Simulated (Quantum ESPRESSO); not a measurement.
# Neighbours in BaPtSi₃, shell by shell

BaPtSi₃, tetragonal, space group I4mm (No. 107), with a = 4.412 Å and c = 9.982 Å. The picture shows the structure after relaxing cell and atoms with vdW-DF in Quantum ESPRESSO.

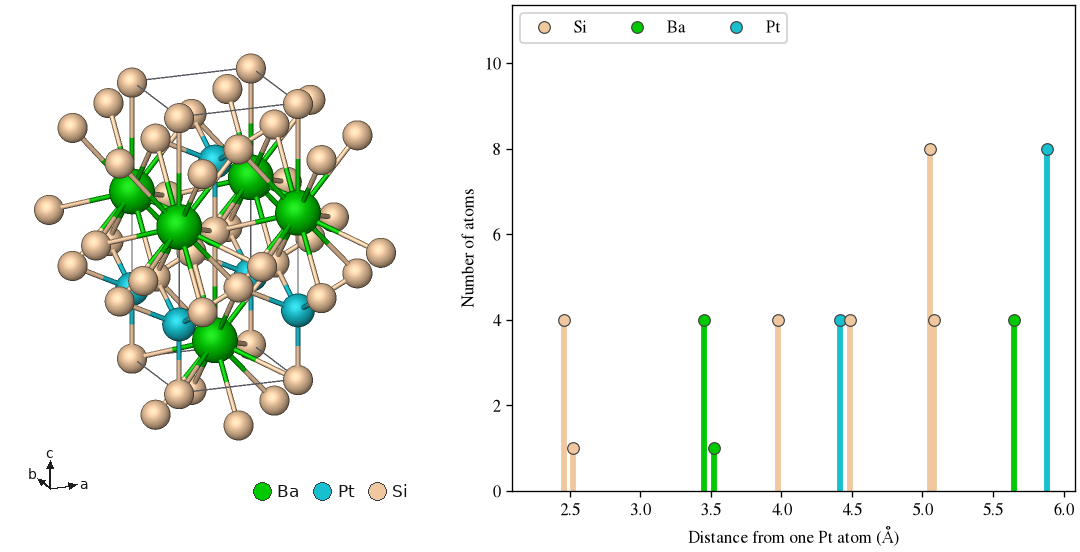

Counting outward from one Pt, the atoms come in shells: 4 Si at 2.46 Å, 1 Si at 2.52 Å, 4 Ba at 3.45 Å and 1 Ba at 3.52 Å. A pair distribution function has its peaks at these distances, each broadened by the atoms' motion. The nearest other Pt atoms lie 4.41 Å away, 1.80 times as far as the first shell.

```
distance (Å)  element  atoms
       2.458       Si      4
       2.523       Si      1
       3.447       Ba      4
       3.524       Ba      1
       3.978       Si      4
       4.412       Pt      4
       4.487       Si      4
       5.050       Si      8
       5.082       Si      4
       5.647       Ba      4
       5.886       Pt      8
```

The structure is taken as given: this run doesn't tell whether it is the form that the compound takes at room conditions.

Cost of the run (Quantum ESPRESSO's pw.x, cell relaxation, vdW-DF-cx, BaSi3Pt, 5 atoms, k-mesh 8×8×8, cutoff 612.3 eV): 7.4 min of wall time on 4 MPI ranks of Arm Neoverse V1, shared host.

[This study's Quantum ESPRESSO runs used version 7.5.]
